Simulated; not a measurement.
# Angle-resolved view of trilayer YCl, part 4 of 4

How far below the vacuum do the levels of trilayer YCl lie, and where along the normal do they sit?

DFT, r2SCAN, plane-wave PAW, default files, scalar-relativistic.

So far, work function, upper face (eV): step 3 (relaxing the atoms) 4.75; step 4 (bands by layer) 4.74.

## Step 5: Before relaxation

The unrelaxed cell shows how much of the result comes from relaxation.

Input file input.yaml:

```yaml
crystal:
  lattice:
    - [3.7523, 0.0, 0.0]
    - [-1.87615, 3.249587123, 0.0]
    - [0.0, 0.0, 39.499085]
  atoms:
    - { symbol: Cl, position: [0.666666667, 0.333333333, 0.810122184] }
    - { symbol: "Y", position: [0.333333333, 0.666666667, 0.76724026] }
    - { symbol: "Y", position: [0.0, 0.0, 0.697327463] }
    - { symbol: Cl, position: [0.666666667, 0.333333333, 0.65444554] }
    - { symbol: Cl, position: [0.0, 0.0, 0.577838322] }
    - { symbol: "Y", position: [0.666666667, 0.333333333, 0.534956398] }
    - { symbol: "Y", position: [0.333333333, 0.666666667, 0.465043602] }
    - { symbol: Cl, position: [0.0, 0.0, 0.422161678] }
    - { symbol: Cl, position: [0.333333333, 0.666666667, 0.34555446] }
    - { symbol: "Y", position: [0.0, 0.0, 0.302672537] }
    - { symbol: "Y", position: [0.666666667, 0.333333333, 0.23275974] }
    - { symbol: Cl, position: [0.333333333, 0.666666667, 0.189877816] }
kpoints:
  mp_grid: { grid: [12, 12, 1] }
scf:
  occupations: { method: fermi_dirac, width: 0.02 }
  n_extra_bands: 18
hamiltonian:
  xc: r2scan
  pseudopotentials: { kind: paw }
output:
  forces: true
  write_potential: true
  volumetric_format: []
  efg: { contact_densities: true }
  dos:
    projected: true
    de: 0.05
    e_range: [-30, 12]
    method: { smearing: { sigma: 0.12, scheme: gaussian } }
  eigenstates:
    kpoints:
      - [0.33333333, 0.33333333, 0.0]
      - [0.3125, 0.3125, 0.0]
      - [0.29166667, 0.29166667, 0.0]
      - [0.27083333, 0.27083333, 0.0]
      - [0.25, 0.25, 0.0]
      - [0.22916667, 0.22916667, 0.0]
      # [... 30 more points ...]
      - [0.375, 0.25, 0.0]
      - [0.35416667, 0.29166667, 0.0]
    e_range: [-8.0, 6.0]
    unfold:
      supercell_matrix: [[1, 0, 0], [0, 1, 0], [0, 0, 1]]
      layers:
        axis: 3
        edges: [0.08861, 0.267716, 0.422161, 0.577839, 0.732283, 0.911389]
```

Started as:

```sh
dft run input.yaml --threads 4 --pin off --max-ram 12288MiB --backend cpu --events-out ev --progress --plain --runs-dir out
```

Numbers of over 12 decimals in the logs are rounded to 6 here.

What it wrote:

```text
[...]
Crystal: 12 atoms, lattice volume = 481.629 Å³
Basis set: ecut = 500 eV, 12145 PW (Γ), exchange–correlation on 120×120×1200 points (64 copies of the dense FFT grid, shifted against one another)
Bands: 72, of which v1, the nominal top of the filled ones, is band 54 counted from 1 (53 counted from 0)
Symmetry: 12 space group operations
[...]
k-points: 19 of 144
[...]
SCF iter   1: F=—  HF=-29679.564818 eV  |F-HF|=—  |Δ(HF+E_count)|=         —  Δρ=4.64e-3  dr2=4.84e-1  dr2_τ=5.46e-2  ethr=1.77e-3  ⟨swp⟩=7.5  Hψ=5934  notcnv=0  defer=60
[...]
SCF iter  17: F=-29679.770464 eV  HF=-29679.770464 eV  |F-HF|=1.34e-8  |Δ(HF+E_count)|=   3.49e-8  Δρ=6.06e-7  dr2=1.87e-8  dr2_τ=8.56e-11  ethr=9.26e-11  ⟨swp⟩=20.4  Hψ=9852  notcnv=0
SCF 1 converged in 17 iterations: F = -29679.770464 eV  dr2 = 1.87e-8
[...]
SCF converged after 17 iterations
Free energy (F): -29679.770464 eV
[...]
Internal energy: -29679.702208 eV  (E = F + TS)
E sigma→0 (E₀):  -29679.736336 eV
Entropy (-TS):   -0.068257 eV (-5.688 meV/atom)
Fermi energy:    3.873664 eV
[...]
--- Forces (eV/Å), atoms counted from 1 ---
  atom   1  Cl     0.00000000    -0.00000000     0.20840831
  atom   2  Y      0.00000000    -0.00000000     0.16952243
  atom   3  Y     -0.00000000     0.00000000    -0.19079260
  atom   4  Cl     0.00000000     0.00000000    -0.14238820
  atom   5  Cl     0.00000000    -0.00000000     0.12884342
  atom   6  Y      0.00000000    -0.00000000     0.20678128
  atom   7  Y      0.00000000     0.00000000    -0.20678128
  atom   8  Cl     0.00000000     0.00000000    -0.12884342
  atom   9  Cl     0.00000000    -0.00000000     0.14238820
  atom  10  Y      0.00000000    -0.00000000     0.19079260
  atom  11  Y     -0.00000000     0.00000000    -0.16952243
  atom  12  Cl     0.00000000     0.00000000    -0.20840831
  max |Σ_I F_I| component: 5.55e-17 eV/Å
[...]
atom   1  Cl V_zz =    -0.536880   η = 0.0000   by run symmetry: allowed
            electrostatic potential = -1771.429271 V   contact ρ = 24060.537600 e/Å³
  atom   2  Y  V_zz =    -3.610705   η = 0.0000   by run symmetry: allowed
            electrostatic potential = -5707.539759 V   contact ρ = 443563.350821 e/Å³
  atom   3  Y  V_zz =    -3.658533   η = 0.0000   by run symmetry: allowed
            electrostatic potential = -5707.543157 V   contact ρ = 443563.317925 e/Å³
  atom   4  Cl V_zz =    -0.496594   η = 0.0000   by run symmetry: allowed
            electrostatic potential = -1771.421909 V   contact ρ = 24060.744689 e/Å³
  atom   5  Cl V_zz =    -0.446933   η = 0.0000   by run symmetry: allowed
            electrostatic potential = -1771.413899 V   contact ρ = 24060.749819 e/Å³
  atom   6  Y  V_zz =    -3.567100   η = 0.0000   by run symmetry: allowed
            electrostatic potential = -5707.540921 V   contact ρ = 443563.290665 e/Å³
  atom   7  Y  V_zz =    -3.567100   η = 0.0000   by run symmetry: allowed
            electrostatic potential = -5707.540921 V   contact ρ = 443563.290665 e/Å³
  atom   8  Cl V_zz =    -0.446933   η = 0.0000   by run symmetry: allowed
            electrostatic potential = -1771.413899 V   contact ρ = 24060.749819 e/Å³
  atom   9  Cl V_zz =    -0.496594   η = 0.0000   by run symmetry: allowed
            electrostatic potential = -1771.421909 V   contact ρ = 24060.744689 e/Å³
  atom  10  Y  V_zz =    -3.658533   η = 0.0000   by run symmetry: allowed
            electrostatic potential = -5707.543157 V   contact ρ = 443563.317925 e/Å³
  atom  11  Y  V_zz =    -3.610705   η = 0.0000   by run symmetry: allowed
            electrostatic potential = -5707.539759 V   contact ρ = 443563.350821 e/Å³
  atom  12  Cl V_zz =    -0.536880   η = 0.0000   by run symmetry: allowed
            electrostatic potential = -1771.429271 V   contact ρ = 24060.537600 e/Å³
--- Band table (eV; the first three rows and the last of 19) ---
  k-point 0: bands = [... 50 lower, 1.9404, 3.7203, 3.8164, 3.9126, 5.8092, 5.8092, 5.8244, 5.8244, ... 14 higher]
  k-point 1: bands = [... 50 lower, 1.9993, 3.7693, 3.8340, 3.8964, 5.5622, 5.5761, 5.5867, 5.8496, ... 14 higher]
  k-point 2: bands = [... 50 lower, 2.1382, 3.8483, 3.8543, 3.8565, 5.0612, 5.0745, 5.0851, 5.9844, ... 14 higher]
  k-point 18: bands = [... 50 lower, 3.4686, 3.8279, 3.8279, 3.8301, 3.8301, 3.8316, 3.8317, 6.5471, ... 14 higher]
```

Run time: 33 s. Hardware: 4 threads of AMD EPYC 9R14 (Zen 4), shared host; peak memory 2.7 GiB; 2.1 min of CPU time.

This step gave:

| Item | Value |
| --- | --- |
| free energy | -29679.7705 eV |
| energy at zero smearing | -29679.7363 eV |
| smearing term TS | 0.06826 eV |
| Fermi energy | 3.874 eV |
| share of occupied states in no projected shell | 0.0082 of the occupied states in the window |
| DOS at the Fermi level | 29.95 states/eV/cell |
| work function, upper face | 4.574 eV |
| work function, lower face | 4.574 eV |

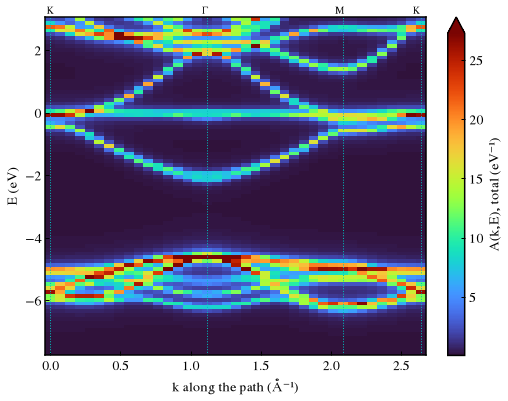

A(k,E), total over k along the path and E. Zero: Fermi level.

Peaks of A(k,E) at the labelled points: for each region the eleven nearest the zero at most, each over 6 % of that point's highest, and the highest may be left out; weight and spread sum the levels within three half widths or 0.3 eV, so near peaks share levels. Peaks of the spectral function, the first 40 of 75 rows:

| point | weight on | E (eV) | A (1/eV) | weight near the peak | rms spread of levels (eV) |
| --- | --- | --- | --- | --- | --- |
| K | total | -5.8 | 20.59 | 12 | 0.132 |
| K | total | -5.68 | 40.22 | 12 | 0.132 |
| K | total | -5.54 | 16.89 | 10 | 0.089 |
| K | total | -5.14 | 17.39 | 6 | 0.057 |
| K | total | -5.02 | 26.66 | 6 | 0.057 |
| K | total | -0.4 | 19.61 | 3 | 0.001 |
| K | total | -0.04 | 38.33 | 6 | 0.002 |
| K | total | 2.68 | 18.35 | 6 | 0.057 |
| K | total | 2.76 | 22.16 | 6 | 0.057 |
| K | top | -5.8 | 6.459 | 1.999 | 0.139 |
| K | top | -5.52 | 6.535 | 1.998 | 0.139 |
| K | top | -5.14 | 6.354 | 1.001 | 0.012 |
| K | top | -0.4 | 3.277 | 0.5 | 0 |
| K | top | -0.04 | 6.414 | 1 | 0.001 |
| K | top | 2.76 | 5.877 | 0.999 | 0.023 |
| K | middle | -5.96 | 4.028 | 2.211 | 0.119 |
| K | middle | -5.68 | 10.01 | 2.212 | 0.119 |
| K | middle | -5.02 | 6.385 | 1.048 | 0.011 |
| K | middle | -0.4 | 6.403 | 0.985 | 0 |
| K | middle | -0.04 | 12.55 | 1.977 | 0.001 |
| K | middle | 2.68 | 6.438 | 1.781 | 0.069 |
| K | middle | 2.8 | 6.167 | 1.781 | 0.069 |
| Γ | total | -4.6 | 53.26 | 12 | 0.04 |
| Γ | total | -2.18 | 7.58 | 3 | 0.099 |
| Γ | total | -2.06 | 8.291 | 3 | 0.099 |
| Γ | total | -1.94 | 7.52 | 3 | 0.099 |
| Γ | total | -0.14 | 8.178 | 3 | 0.078 |
| Γ | total | -0.06 | 9.136 | 3 | 0.078 |
| Γ | total | 0.04 | 8.17 | 3 | 0.078 |
| Γ | total | 1.96 | 36.33 | 9 | 0.127 |
| Γ | total | 2.22 | 16.69 | 9 | 0.127 |
| Γ | total | 2.54 | 35.02 | 7 | 0.105 |
| Γ | top | -5.8 | 5.712 | 0.914 | 0.008 |
| Γ | top | -4.6 | 11.97 | 2 | 0.013 |
| Γ | top | -2.16 | 1.075 | 0.502 | 0.086 |
| Γ | top | -2.06 | 1.833 | 0.502 | 0.086 |
| Γ | top | -1.94 | 1.099 | 0.502 | 0.086 |
| Γ | top | -0.14 | 1.311 | 0.499 | 0.068 |
| Γ | top | -0.06 | 1.927 | 0.499 | 0.068 |
| Γ | top | 1.96 | 6.152 | 1.491 | 0.128 |

Simulated valence spectra by photon energy, shown to 13 eV, since a deeper line would dwarf them at some energies; the 100 % can be that line's tail at the edge; this run's widths, added to any smearing of the DOS itself: Gaussian 0.3 eV, Lorentzian 0.2 eV plus 0.03 an eV of depth. Intensity against binding energy, zero at the Fermi level; values in % of the maximum within 13 eV:

| binding energy (eV) | 21.2 eV | 150 eV | 1486.7 eV | 8047.8 eV |
| --- | --- | --- | --- | --- |
| 0 | 32.1 | 11.0 | 35.6 | 38.8 |
| 2 | 3.14 | 2.89 | 6.29 | 27.1 |
| 4 | 7.46 | 7.28 | 7.92 | 8.88 |
| 6 | 54.2 | 52.1 | 55.4 | 58.6 |
| 8 | 1.42 | 1.47 | 2.26 | 4.60 |
| 10 | 0.437 | 0.579 | 1.61 | 4.90 |
| 12 | - | 0.479 | 2.04 | 7.33 |

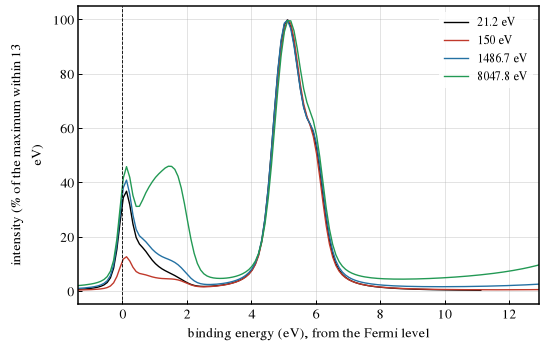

Intensity against binding energy.

The planar mean, electrostatic potential oscillates, so the rows of the table below give means over windows of 2.37 Å about each position, cut where the curve ends. Its maxima inside the range that stand out by 2 % of the span (Å: eV): 8.2: -4.14, 10.5: 1.10, 12.9: -4.07, 15.1: 4.19, 17.4: -4.07, 19.7: 1.12, 22.1: -4.07, 24.4: 4.19, 26.6: -4.07, 29.0: 1.10, 31.3: -4.14. Its minima: 7.6: -6.57, 9.2: -12.4, 12.0: -12.5, 13.6: -6.59, 16.7: -6.56, 18.3: -12.4, 21.2: -12.4, 22.8: -6.56, 25.9: -6.59, 27.5: -12.5, 30.3: -12.4, 31.9: -6.57.

From the Fermi level. Table of planar mean, electrostatic potential by z; means over each step:

| z (Å) | planar mean, electrostatic potential (eV) |
| --- | --- |
| 1.19 | 4.57 |
| 3.56 | 4.57 |
| 5.93 | 3.36 |
| 8.29 | -7.54 |
| 10.67 | -4.03 |
| 13.04 | -6.82 |
| 15.41 | 1.47 |
| 17.77 | -8.04 |
| 20.14 | -4.48 |
| 22.52 | -5.12 |
| 24.89 | 0.509 |
| 27.25 | -7.70 |
| 29.62 | -5.34 |
| 32.00 | -3.33 |
| 34.37 | 4.49 |
| 36.74 | 4.57 |
| 39.11 | 4.57 |

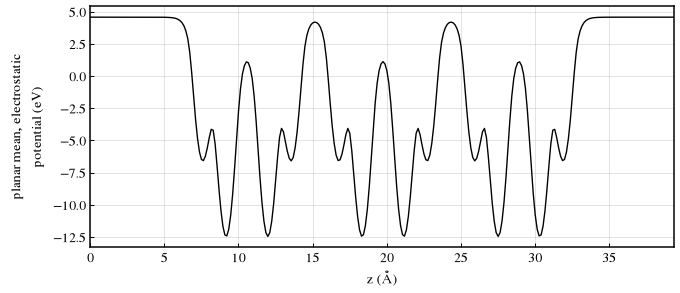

Planar mean, electrostatic potential, plotted against z.

Spectra as before, but with a recipe of its own (widths, and in some runs the light), which changes peak heights and what is resolved: Gaussian 0.3 eV, Lorentzian 0.2 eV plus 0.03 times the binding energy, linear light, analyser at 30°, emission 45° from the normal, Fermi edge at 77 K; some photon energies differ too.

Levels are drawn here with a half width of 0.05 eV, so heights of A(k,E) don't compare between steps with other widths.

Side by side:

| quantity | this run | base run | difference |
| --- | --- | --- | --- |
| work function, upper face (eV) | 4.5735 | 4.7396 | -0.166 |
| work function, lower face (eV) | 4.5735 | 4.7396 | -0.166 |
| DOS at the Fermi level (states/eV/cell) | 29.952 | 27.314 | 2.64 |

The two runs differ clearly in the work function, upper face: 4.57 eV against 4.74 eV.

## Step 6: Outcome

```json
{
  "work function": "4.74 eV",
  "Y 4d centre of the filled part above −10 eV, from the plotted curve, middle": "-2.24 eV",
  "Y 4d centre of the filled part above −10 eV, from the plotted curve, layer 3": "-2.23 eV"
}
```

In words: The Fermi level of trilayer YCl lies 4.74 eV below the vacuum. At 21.2 eV the valence spectrum has its highest listed peaks within 10.8 eV at 0.1 eV (Y 4d), 5.0 eV (Cl 3p) and 5.8 eV (Cl 3p). At 1486.7 eV the valence spectrum has its highest listed peaks within 13 eV at 0.1 eV (Y 4d), 5.0 eV (Cl 3p) and 5.8 eV (Cl 3p), and the deeper Y 4p line at 23.8 eV is higher still (without the spin–orbit splitting that a measurement shows). The shell named is the one with most of the intensity, cross sections included, not always the one with most states there. With the starting cell and positions, the work function moves from 4.74 to 4.57 eV.

[Logs are printed without paths, hosts, clocks, repeated set-up lines and the standing remarks that a program may print on its own settings, such as how far it seeks lower states.]

[Hosts, paths, dates, database ids (printed as entryN), source tags and the programs' standing remarks are cut or masked in the printed files.]

[Maps of the electrostatic potential energy from the program leave out the sawtooth potential of an applied field or a dipole correction, so their vacuum need not be flat; work functions include it.]
